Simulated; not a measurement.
# AlH₄+ (triplet): PBE, BLYP, r2SCAN, PBE0, B3LYP, wB97M-V, B2PLYP, RPA-PBE over vertical gaps between states, cc-pVDZ

How well do these functionals follow the top wave-function level for AlH₄+ (triplet) over vertical gaps between states?

Computed with an electronic-structure code, Gaussian basis. Level: cc-pVDZ, all electrons in the functionals, frozen cores in the correlation of double hybrids and RPA.

To be run: PBE, BLYP, r2SCAN, PBE0, B3LYP, wB97M-V, B2PLYP, RPA-PBE, at charge 1, triplet; charge 1, singlet; charge 1, quintet.

9 further runs of the same task are left out: 3 for a known fault of the program, 1 that didn't finish, 5 set aside as unsound or not needed.

## (1) The system

The geometry is a PBE0/def2-TZVP stationary point (not a proven minimum).

5 atoms, charge 1, spin multiplicity 3.

Atoms are counted from 1 here; the program's logs count them from 0.

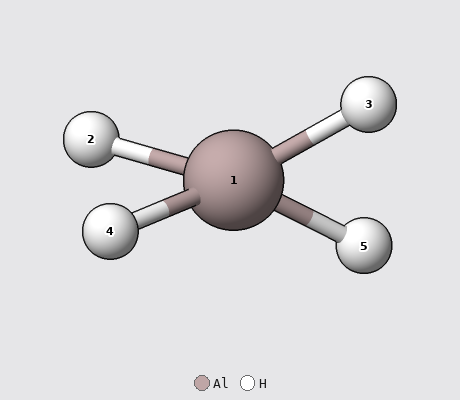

The structure; aluminium light grey, hydrogen white; atoms are numbered from 1 in the order of the file.

No dispersion term is added; wB97M-V holds VV10 nonlocal correlation. B3LYP takes the VWN-RPA correlation.

The geometry shown and the zero of energy belong to the point charge 1, triplet. The yardstick, FCI, and other wave-function levels (R restricted, U unrestricted, valence and pair active spaces) come from earlier runs.

## (2) PBE, charge 1, triplet

in.yaml

```yaml
crystal:
  periodic: [false, false, false]
  atoms:
    - {symbol: Al, position_ang: [0.000000, 0.000000, 0.000000]}
    - {symbol: H, position_ang: [0.621180, 1.410429, 0.625916]}
    - {symbol: H, position_ang: [-0.624953, -1.407416, 0.628935]}
    - {symbol: H, position_ang: [-0.629895, 1.403521, -0.632699]}
    - {symbol: H, position_ang: [0.633669, -1.406534, -0.622152]}
basis:
  gaussian: {orbitals: cc-pVDZ}
total_charge: 1
magnetization: {spin_polarized: true, initial_magnetization: 2}
hamiltonian: {xc: {name: PBE}}
output: {orbitals: {seedname: orbitals}}
```

Started as:

```bash
$ dft run in.yaml --threads 1 --pin off --events-out ev --progress --plain --max-ram 2393MiB
```

The program printed:

```text
Functional definition: PBE
  name "PBE"
  cite "Perdew, Burke & Ernzerhof, Phys. Rev. Lett. 77, 3865 (1996) doi:10.1103/PhysRevLett.77.3865"
  parent pbe
  parameter kappa = 0.804
  parameter beta = 0.06672455060314922
  exchange = pbe_x(kappa = kappa, mu = beta*pi^2/3)
  correlation = pbe_c(beta = beta)
485 factors; their error is unknown
mean field evaluation 1: about -6644.0166 eV, gradient 6.8e0 eV
mean field evaluation 2: about -6644.4446 eV, gradient 2.1e0 eV
mean field evaluation 4: about -6644.4907 eV, gradient 1.0e-1 eV
mean field evaluation 8: about -6644.4683 eV, gradient 5.2e-3 eV
mean field -6644.46833109 eV, -244.1797073853 hartree, gradient 4.9e-5 eV, S^2 2.005959; 0 other end points of the search recorded, 0 dependent functions left out
reference -6644.46837313 eV, -244.1797089301 hartree; 9, 7 occupied and 29, 31 virtual orbitals, 485 factors
Total energy: -6644.46837313 eV, -244.1797089301 hartree
```

Run time: 0.69 s. Hardware: 1 thread of Arm Neoverse V2, shared host.

From the report: ⟨S²⟩ of the determinant 2.006 (pure triplet: 2.00).

## (3) PBE, charge 1, singlet

Changes to in.yaml since step 2:

```diff
@@ -11,3 +11,3 @@
 total_charge: 1
-magnetization: {spin_polarized: true, initial_magnetization: 2}
+magnetization: {spin_polarized: true, initial_magnetization: 0}
 hamiltonian: {xc: {name: PBE}}
```

Launched as before.

The program printed:

```text
Functional definition: PBE
  name "PBE"
  cite "Perdew, Burke & Ernzerhof, Phys. Rev. Lett. 77, 3865 (1996) doi:10.1103/PhysRevLett.77.3865"
  parent pbe
  parameter kappa = 0.804
  parameter beta = 0.06672455060314922
  exchange = pbe_x(kappa = kappa, mu = beta*pi^2/3)
  correlation = pbe_c(beta = beta)
485 factors; their error is unknown
mean field evaluation 1: about -6637.9520 eV, gradient 1.6e1 eV
mean field evaluation 2: about -6623.7925 eV, gradient 3.7e1 eV
mean field evaluation 4: about -6639.1365 eV, gradient 1.2e1 eV
mean field evaluation 8: about -6639.1375 eV, gradient 1.2e1 eV
mean field evaluation 16: about -6643.5415 eV, gradient 3.4e-4 eV
mean field evaluation 32: about -6643.3453 eV, gradient 6.9e0 eV
mean field evaluation 64: about -6641.1860 eV, gradient 7.7e-2 eV
mean field evaluation 96: about -6643.6423 eV, gradient 1.2e0 eV
mean field -6644.46731557 eV, -244.1796700656 hartree, gradient 2.3e-5 eV, S^2 1.013926; 10 other end points of the search recorded, 0 dependent functions left out
reference -6644.46735634 eV, -244.1796715639 hartree; 8, 8 occupied and 30, 30 virtual orbitals, 485 factors
Total energy: -6644.46735634 eV, -244.1796715639 hartree
```

It took 4.2 s on 1 thread of Arm Neoverse V2, shared host.

From the report: ⟨S²⟩ of the determinant 1.014 (pure singlet: 0.00). The determinant is far from a pure spin state, so its energy mixes those of several spin states (harmless only where they are near-degenerate, as at dissociation).

From charge 1, triplet: +0.1 kJ/mol.

## (4) PBE, charge 1, quintet

Changes to in.yaml since step 3:

```diff
@@ -11,3 +11,3 @@
 total_charge: 1
-magnetization: {spin_polarized: true, initial_magnetization: 0}
+magnetization: {spin_polarized: true, initial_magnetization: 4}
 hamiltonian: {xc: {name: PBE}}
```

The command is unchanged.

The program printed:

```text
Functional definition: PBE
  name "PBE"
  cite "Perdew, Burke & Ernzerhof, Phys. Rev. Lett. 77, 3865 (1996) doi:10.1103/PhysRevLett.77.3865"
  parent pbe
  parameter kappa = 0.804
  parameter beta = 0.06672455060314922
  exchange = pbe_x(kappa = kappa, mu = beta*pi^2/3)
  correlation = pbe_c(beta = beta)
485 factors; their error is unknown
mean field evaluation 1: about -6637.2514 eV, gradient 4.6e0 eV
mean field evaluation 2: about -6637.4806 eV, gradient 1.1e0 eV
mean field evaluation 4: about -6637.4946 eV, gradient 1.5e-1 eV
mean field evaluation 8: about -6637.4756 eV, gradient 2.3e-2 eV
mean field evaluation 16: about -6636.6162 eV, gradient 1.7e0 eV
mean field evaluation 32: about -6636.6162 eV, gradient 1.7e0 eV
mean field -6637.47556762 eV, -243.9227280674 hartree, gradient 5.1e-6 eV, S^2 6.002706; 5 other end points of the search recorded, 0 dependent functions left out
reference -6637.47560912 eV, -243.9227295925 hartree; 10, 6 occupied and 28, 32 virtual orbitals, 485 factors
Total energy: -6637.47560912 eV, -243.9227295925 hartree
```

It took 2.2 s on 1 thread of Arm Neoverse V2, shared host.

From the report: ⟨S²⟩ of the determinant 6.003 (pure quintet: 6.00).

From charge 1, triplet: +674.7 kJ/mol.

## (5) BLYP, charge 1, triplet

Changes to in.yaml since step 4:

```diff
@@ -11,4 +11,3 @@
 total_charge: 1
-magnetization: {spin_polarized: true, initial_magnetization: 4}
-hamiltonian: {xc: {name: PBE}}
-output: {orbitals: {seedname: orbitals}}
+magnetization: {spin_polarized: true, initial_magnetization: 2}
+hamiltonian: {xc: {name: BLYP}}
```

Same command.

The program printed:

```text
Functional definition: BLYP
  name "BLYP"
  cite "Becke, Phys. Rev. A 38, 3098 (1988) doi:10.1103/PhysRevA.38.3098"
  cite "Lee, Yang & Parr, Phys. Rev. B 37, 785 (1988) doi:10.1103/PhysRevB.37.785"
  parameter beta = 0.0042
  parameter a = 0.04918
  parameter b = 0.132
  parameter c = 0.2533
  parameter d = 0.349
  exchange = b88_x(beta = beta)
  correlation = lyp_c(a = a, b = b, c = c, d = d)
485 factors; their error is unknown
mean field evaluation 1: about -6647.7977 eV, gradient 7.6e0 eV
mean field evaluation 2: about -6648.3090 eV, gradient 2.6e0 eV
mean field evaluation 4: about -6648.3819 eV, gradient 7.9e-2 eV
mean field evaluation 8: about -6648.3601 eV, gradient 9.4e-4 eV
mean field -6648.36007289 eV, -244.3227262582 hartree, gradient 6.0e-6 eV, S^2 2.007336; 0 other end points of the search recorded, 0 dependent functions left out
reference -6648.36037715 eV, -244.3227374396 hartree; 9, 7 occupied and 29, 31 virtual orbitals, 485 factors
Total energy: -6648.36037715 eV, -244.3227374396 hartree
```

Run time: 0.69 s. Hardware: 1 thread of Arm Neoverse V2, shared host.

From the report: ⟨S²⟩ of the determinant 2.007 (pure triplet: 2.00).

## (6) BLYP, charge 1, singlet

Changes to in.yaml since step 5:

```diff
@@ -11,3 +11,3 @@
 total_charge: 1
-magnetization: {spin_polarized: true, initial_magnetization: 2}
+magnetization: {spin_polarized: true, initial_magnetization: 0}
 hamiltonian: {xc: {name: BLYP}}
```

Same command.

The program printed (excerpt; [...] marks lines left out):

```text
Functional definition: BLYP
  name "BLYP"
  cite "Becke, Phys. Rev. A 38, 3098 (1988) doi:10.1103/PhysRevA.38.3098"
  cite "Lee, Yang & Parr, Phys. Rev. B 37, 785 (1988) doi:10.1103/PhysRevB.37.785"
[...]
485 factors; their error is unknown
[...]
mean field -6648.37416391 eV, -244.3232440939 hartree, gradient 1.6e-5 eV, S^2 1.014793; 9 other end points of the search recorded, 0 dependent functions left out
reference -6648.37446753 eV, -244.3232552518 hartree; 8, 8 occupied and 30, 30 virtual orbitals, 485 factors
Total energy: -6648.37446753 eV, -244.3232552518 hartree
```

Wall time 3.8 s (1 thread of Arm Neoverse V2, shared host).

From the report: ⟨S²⟩ of the determinant 1.015 (pure singlet: 0.00). The determinant is far from a pure spin state, so its energy mixes those of several spin states (harmless only where they are near-degenerate, as at dissociation).

From charge 1, triplet: -1.4 kJ/mol.

## (7) BLYP, charge 1, quintet

Changes to in.yaml since step 6:

```diff
@@ -11,3 +11,3 @@
 total_charge: 1
-magnetization: {spin_polarized: true, initial_magnetization: 0}
+magnetization: {spin_polarized: true, initial_magnetization: 4}
 hamiltonian: {xc: {name: BLYP}}
```

Launched as before.

The program printed (excerpt; [...] marks lines left out):

```text
Functional definition: BLYP
  name "BLYP"
  cite "Becke, Phys. Rev. A 38, 3098 (1988) doi:10.1103/PhysRevA.38.3098"
  cite "Lee, Yang & Parr, Phys. Rev. B 37, 785 (1988) doi:10.1103/PhysRevB.37.785"
[...]
485 factors; their error is unknown
[...]
mean field -6641.18975194 eV, -244.0592218235 hartree, gradient 3.5e-5 eV, S^2 6.003037; 6 other end points of the search recorded, 0 dependent functions left out
reference -6641.19003709 eV, -244.0592323029 hartree; 10, 6 occupied and 28, 32 virtual orbitals, 485 factors
Total energy: -6641.19003709 eV, -244.0592323029 hartree
```

It took 3.8 s on 1 thread of Arm Neoverse V2, shared host.

From the report: ⟨S²⟩ of the determinant 6.003 (pure quintet: 6.00).

From charge 1, triplet: +691.8 kJ/mol.

## (8) r2SCAN, charge 1, triplet

Changes to in.yaml since step 7:

```diff
@@ -11,3 +11,4 @@
 total_charge: 1
-magnetization: {spin_polarized: true, initial_magnetization: 4}
-hamiltonian: {xc: {name: BLYP}}
+magnetization: {spin_polarized: true, initial_magnetization: 2}
+hamiltonian: {xc: {name: r2SCAN}}
+output: {forces: true}
```

The command is unchanged.

The program printed (excerpt; [...] marks lines left out):

```text
Functional definition: r2SCAN
  name "r2SCAN"
  cite "Furness, Kaplan, Ning, Perdew & Sun, J. Phys. Chem. Lett. 11, 8208 (2020) doi:10.1021/acs.jpclett.0c02405"
  cite "Furness, Kaplan, Ning, Perdew & Sun, J. Phys. Chem. Lett. 11, 9248 (2020) doi:10.1021/acs.jpclett.0c03077"
  parent r2scan
[...]
485 factors; their error is unknown
[...]
mean field -6647.72247881 eV, -244.2992951080 hartree, gradient 8.1e-6 eV, S^2 2.013734; 0 other end points of the search recorded, 0 dependent functions left out
[...]
reference -6647.72249371 eV, -244.2992956557 hartree; 9, 7 occupied and 29, 31 virtual orbitals, 485 factors
Total energy: -6647.72249371 eV, -244.2992956557 hartree
Atom 0 at     0.000000     0.000000     0.000000 Å, force     0.000000    -0.000001     0.000000 eV/Å
Atom 1 at     0.621180     1.410429     0.625916 Å, force     0.080063     0.054579     0.080584 eV/Å
Atom 2 at    -0.624953    -1.407416     0.628935 Å, force    -0.080547    -0.054192     0.080362 eV/Å
Atom 3 at    -0.629895     1.403521    -0.632699 Å, force    -0.080399     0.053692    -0.080845 eV/Å
Atom 4 at     0.633669    -1.406534    -0.622152 Å, force     0.080882    -0.054078    -0.080101 eV/Å
Dipole moment:    -0.000000     0.000000    -0.000000 e Å
```

It took 1.8 s on 1 thread of Arm Neoverse V2, shared host.

From the report: ⟨S²⟩ of the determinant 2.014 (pure triplet: 2.00).

## (9) r2SCAN, charge 1, singlet

Changes to in.yaml since step 8:

```diff
@@ -11,3 +11,3 @@
 total_charge: 1
-magnetization: {spin_polarized: true, initial_magnetization: 2}
+magnetization: {spin_polarized: true, initial_magnetization: 0}
 hamiltonian: {xc: {name: r2SCAN}}
```

The command is unchanged.

The program printed (excerpt; [...] marks lines left out):

```text
Functional definition: r2SCAN
  name "r2SCAN"
  cite "Furness, Kaplan, Ning, Perdew & Sun, J. Phys. Chem. Lett. 11, 8208 (2020) doi:10.1021/acs.jpclett.0c02405"
  cite "Furness, Kaplan, Ning, Perdew & Sun, J. Phys. Chem. Lett. 11, 9248 (2020) doi:10.1021/acs.jpclett.0c03077"
  parent r2scan
[...]
485 factors; their error is unknown
[...]
mean field -6647.74460071 eV, -244.3001080730 hartree, gradient 7.0e-6 eV, S^2 1.026762; 5 other end points of the search recorded, 0 dependent functions left out
[...]
reference -6647.74461535 eV, -244.3001086109 hartree; 8, 8 occupied and 30, 30 virtual orbitals, 485 factors
Total energy: -6647.74461535 eV, -244.3001086109 hartree
Atom 0 at     0.000000     0.000000     0.000000 Å, force     0.000000    -0.000001     0.000000 eV/Å
Atom 1 at     0.621180     1.410429     0.625916 Å, force     0.107989     0.088511     0.108702 eV/Å
Atom 2 at    -0.624953    -1.407416     0.628935 Å, force    -0.108642    -0.087989     0.108474 eV/Å
Atom 3 at    -0.629895     1.403521    -0.632699 Å, force    -0.108534     0.087316    -0.109126 eV/Å
Atom 4 at     0.633669    -1.406534    -0.622152 Å, force     0.109187    -0.087836    -0.108050 eV/Å
Dipole moment:    -0.000000     0.000000    -0.000000 e Å
```

Run time: 6 s. Hardware: 1 thread of Arm Neoverse V2, shared host.

From the report: ⟨S²⟩ of the determinant 1.027 (pure singlet: 0.00). The determinant is far from a pure spin state, so its energy mixes those of several spin states (harmless only where they are near-degenerate, as at dissociation).

From charge 1, triplet: -2.1 kJ/mol.

## (10) r2SCAN, charge 1, quintet

Changes to in.yaml since step 9:

```diff
@@ -11,4 +11,3 @@
 total_charge: 1
-magnetization: {spin_polarized: true, initial_magnetization: 0}
+magnetization: {spin_polarized: true, initial_magnetization: 4}
 hamiltonian: {xc: {name: r2SCAN}}
-output: {forces: true}
```

The command is unchanged.

The program printed:

```text
Functional definition: r2SCAN
  name "r2SCAN"
  cite "Furness, Kaplan, Ning, Perdew & Sun, J. Phys. Chem. Lett. 11, 8208 (2020) doi:10.1021/acs.jpclett.0c02405"
  cite "Furness, Kaplan, Ning, Perdew & Sun, J. Phys. Chem. Lett. 11, 9248 (2020) doi:10.1021/acs.jpclett.0c03077"
  parent r2scan
  parameter k0 = 0.174
  parameter k1 = 0.065
  parameter a1 = 4.9479
  exchange = r2scan_x(k0 = k0, k1 = k1, a1 = a1)
  correlation = r2scan_c
485 factors; their error is unknown
mean field evaluation 1: about -6640.5234 eV, gradient 4.1e0 eV
mean field evaluation 2: about -6640.7174 eV, gradient 8.1e-1 eV
mean field evaluation 4: about -6640.7271 eV, gradient 1.9e-1 eV
mean field evaluation 8: about -6640.7081 eV, gradient 2.5e-2 eV
mean field evaluation 16: about -6639.8679 eV, gradient 2.2e0 eV
mean field evaluation 32: about -6640.0049 eV, gradient 4.1e-1 eV
mean field -6640.70810823 eV, -244.0415217437 hartree, gradient 1.6e-5 eV, S^2 6.005594; 6 other end points of the search recorded, 0 dependent functions left out
reference -6640.70812317 eV, -244.0415222930 hartree; 10, 6 occupied and 28, 32 virtual orbitals, 485 factors
Total energy: -6640.70812317 eV, -244.0415222930 hartree
```

It took 8.5 s on 1 thread of Arm Neoverse V2, shared host.

From the report: ⟨S²⟩ of the determinant 6.006 (pure quintet: 6.00).

From charge 1, triplet: +676.8 kJ/mol.

## (11) PBE0, charge 1, triplet

Changes to in.yaml since step 10:

```diff
@@ -11,3 +11,4 @@
 total_charge: 1
-magnetization: {spin_polarized: true, initial_magnetization: 4}
-hamiltonian: {xc: {name: r2SCAN}}
+magnetization: {spin_polarized: true, initial_magnetization: 2}
+hamiltonian: {xc: {name: PBE0}}
+output: {forces: true, orbitals: {seedname: orbitals}}
```

Launched as before.

The program printed (excerpt; [...] marks lines left out):

```text
Functional definition: PBE0
  name "PBE0"
  cite "Adamo & Barone, J. Chem. Phys. 110, 6158 (1999) doi:10.1063/1.478522"
  cite "Perdew, Burke & Ernzerhof, Phys. Rev. Lett. 77, 3865 (1996) doi:10.1103/PhysRevLett.77.3865"
  parent pbe
[...]
352 factors; integrals over basis functions are off by at most 1.2e-3 eV
[...]
mean field -6645.15913412 eV, -244.2050939284 hartree, gradient 1.9e-5 eV, S^2 2.010902; 0 other end points of the search recorded, 0 dependent functions left out
[...]
reference -6645.15916527 eV, -244.2050950732 hartree; 9, 7 occupied and 29, 31 virtual orbitals, 352 factors
Total energy: -6645.15916527 eV, -244.2050950732 hartree
Atom 0 at     0.000000     0.000000     0.000000 Å, force     0.000000    -0.000001     0.000000 eV/Å
Atom 1 at     0.621180     1.410429     0.625916 Å, force     0.058766     0.086513     0.059181 eV/Å
Atom 2 at    -0.624953    -1.407416     0.628935 Å, force    -0.059122    -0.086228     0.059241 eV/Å
Atom 3 at    -0.629895     1.403521    -0.632699 Å, force    -0.059300     0.085861    -0.059596 eV/Å
Atom 4 at     0.633669    -1.406534    -0.622152 Å, force     0.059655    -0.086145    -0.058825 eV/Å
Dipole moment:     0.000000    -0.000000     0.000000 e Å
```

It took 0.81 s on 1 thread of Arm Neoverse V2, shared host.

From the report: ⟨S²⟩ of the determinant 2.011 (pure triplet: 2.00).

The fields below are evaluated on a grid from the run's orbitals.

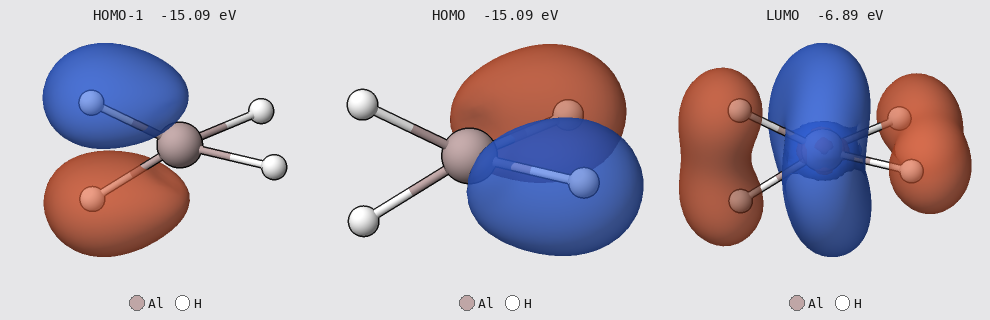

PBE0/cc-pVDZ orbitals (alpha spin) near the gap, drawn at the value that encloses 70 % of each; the two colours are the two signs.

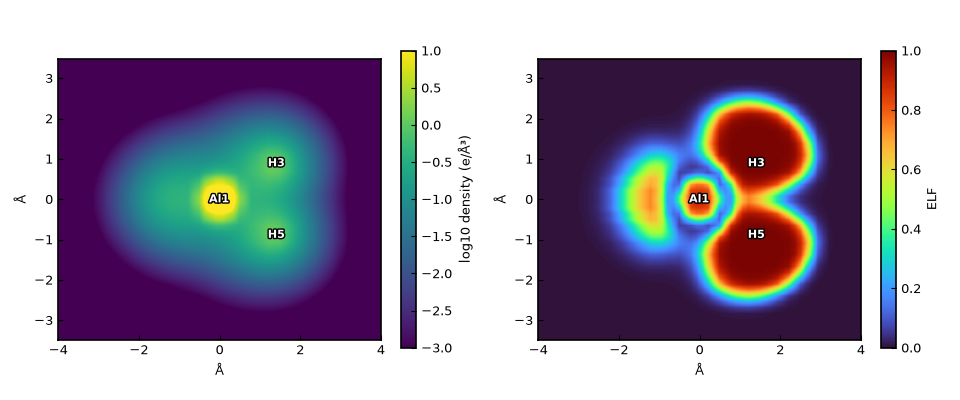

Density (left) and ELF (right) in a plane through or near 3 of the atoms.

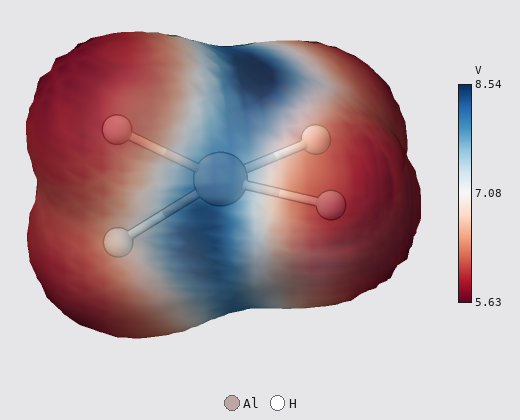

The potential that a unit positive charge feels on the 0.002 e/bohr³ surface, from 5.63 to 8.54 V.

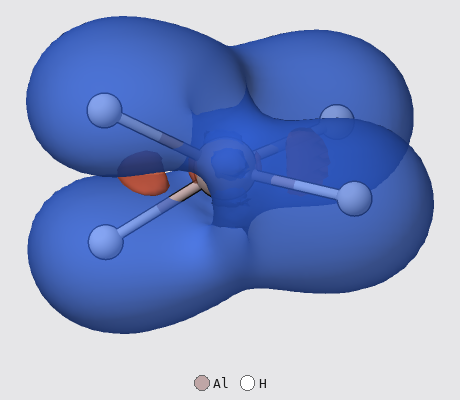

Spin density at ±0.02 e/Å³ (alpha excess blue, beta excess red).

## (12) PBE0, charge 1, singlet

Changes to in.yaml since step 11:

```diff
@@ -11,3 +11,3 @@
 total_charge: 1
-magnetization: {spin_polarized: true, initial_magnetization: 2}
+magnetization: {spin_polarized: true, initial_magnetization: 0}
 hamiltonian: {xc: {name: PBE0}}
```

Same command.

The program printed (excerpt; [...] marks lines left out):

```text
Functional definition: PBE0
  name "PBE0"
  cite "Adamo & Barone, J. Chem. Phys. 110, 6158 (1999) doi:10.1063/1.478522"
  cite "Perdew, Burke & Ernzerhof, Phys. Rev. Lett. 77, 3865 (1996) doi:10.1103/PhysRevLett.77.3865"
  parent pbe
[...]
352 factors; integrals over basis functions are off by at most 1.2e-3 eV
[...]
mean field -6645.17068759 eV, -244.2055185105 hartree, gradient 8.0e-6 eV, S^2 1.021071; 6 other end points of the search recorded, 0 dependent functions left out
[...]
reference -6645.17071793 eV, -244.2055196254 hartree; 8, 8 occupied and 30, 30 virtual orbitals, 352 factors
Total energy: -6645.17071793 eV, -244.2055196254 hartree
Atom 0 at     0.000000     0.000000     0.000000 Å, force     0.000000    -0.000001     0.000000 eV/Å
Atom 1 at     0.621180     1.410429     0.625916 Å, force     0.086830     0.112065     0.087432 eV/Å
Atom 2 at    -0.624953    -1.407416     0.628935 Å, force    -0.087355    -0.111644     0.087445 eV/Å
Atom 3 at    -0.629895     1.403521    -0.632699 Å, force    -0.087521     0.111102    -0.087970 eV/Å
Atom 4 at     0.633669    -1.406534    -0.622152 Å, force     0.088047    -0.111521    -0.086907 eV/Å
Dipole moment:     0.000000    -0.000000     0.000000 e Å
```

It took 2.9 s on 1 thread of Arm Neoverse V2, shared host.

From the report: ⟨S²⟩ of the determinant 1.021 (pure singlet: 0.00). The determinant is far from a pure spin state, so its energy mixes those of several spin states (harmless only where they are near-degenerate, as at dissociation).

From charge 1, triplet: -1.1 kJ/mol.

## (13) PBE0, charge 1, quintet

Changes to in.yaml since step 12:

```diff
@@ -11,4 +11,4 @@
 total_charge: 1
-magnetization: {spin_polarized: true, initial_magnetization: 0}
+magnetization: {spin_polarized: true, initial_magnetization: 4}
 hamiltonian: {xc: {name: PBE0}}
-output: {forces: true, orbitals: {seedname: orbitals}}
+output: {orbitals: {seedname: orbitals}}
```

The command is unchanged.

The program printed:

```text
Functional definition: PBE0
  name "PBE0"
  cite "Adamo & Barone, J. Chem. Phys. 110, 6158 (1999) doi:10.1063/1.478522"
  cite "Perdew, Burke & Ernzerhof, Phys. Rev. Lett. 77, 3865 (1996) doi:10.1103/PhysRevLett.77.3865"
  parent pbe
  parameter a = 0.25
  parameter kappa = 0.804
  parameter beta = 0.06672455060314922
  exchange = (1 - a)*pbe_x(kappa = kappa, mu = beta*pi^2/3) + a*exact_x
  correlation = pbe_c(beta = beta)
352 factors; integrals over basis functions are off by at most 1.2e-3 eV
mean field evaluation 1: about -6637.9171 eV, gradient 3.4e0 eV
mean field evaluation 2: about -6638.0458 eV, gradient 6.9e-1 eV
mean field evaluation 4: about -6638.0536 eV, gradient 1.9e-1 eV
mean field evaluation 8: about -6638.0543 eV, gradient 2.5e-3 eV
mean field evaluation 16: about -6638.0543 eV, gradient 3.1e-5 eV
mean field -6638.05432756 eV, -243.9439971028 hartree, gradient 3.1e-5 eV, S^2 6.003874; 1 other end points of the search recorded, 0 dependent functions left out
reference -6638.05435762 eV, -243.9439982079 hartree; 10, 6 occupied and 28, 32 virtual orbitals, 352 factors
Total energy: -6638.05435762 eV, -243.9439982079 hartree
```

Run time: 0.78 s. Hardware: 1 thread of Arm Neoverse V2, shared host.

From the report: ⟨S²⟩ of the determinant 6.004 (pure quintet: 6.00).

From charge 1, triplet: +685.5 kJ/mol.

[end of part 1 of 2]
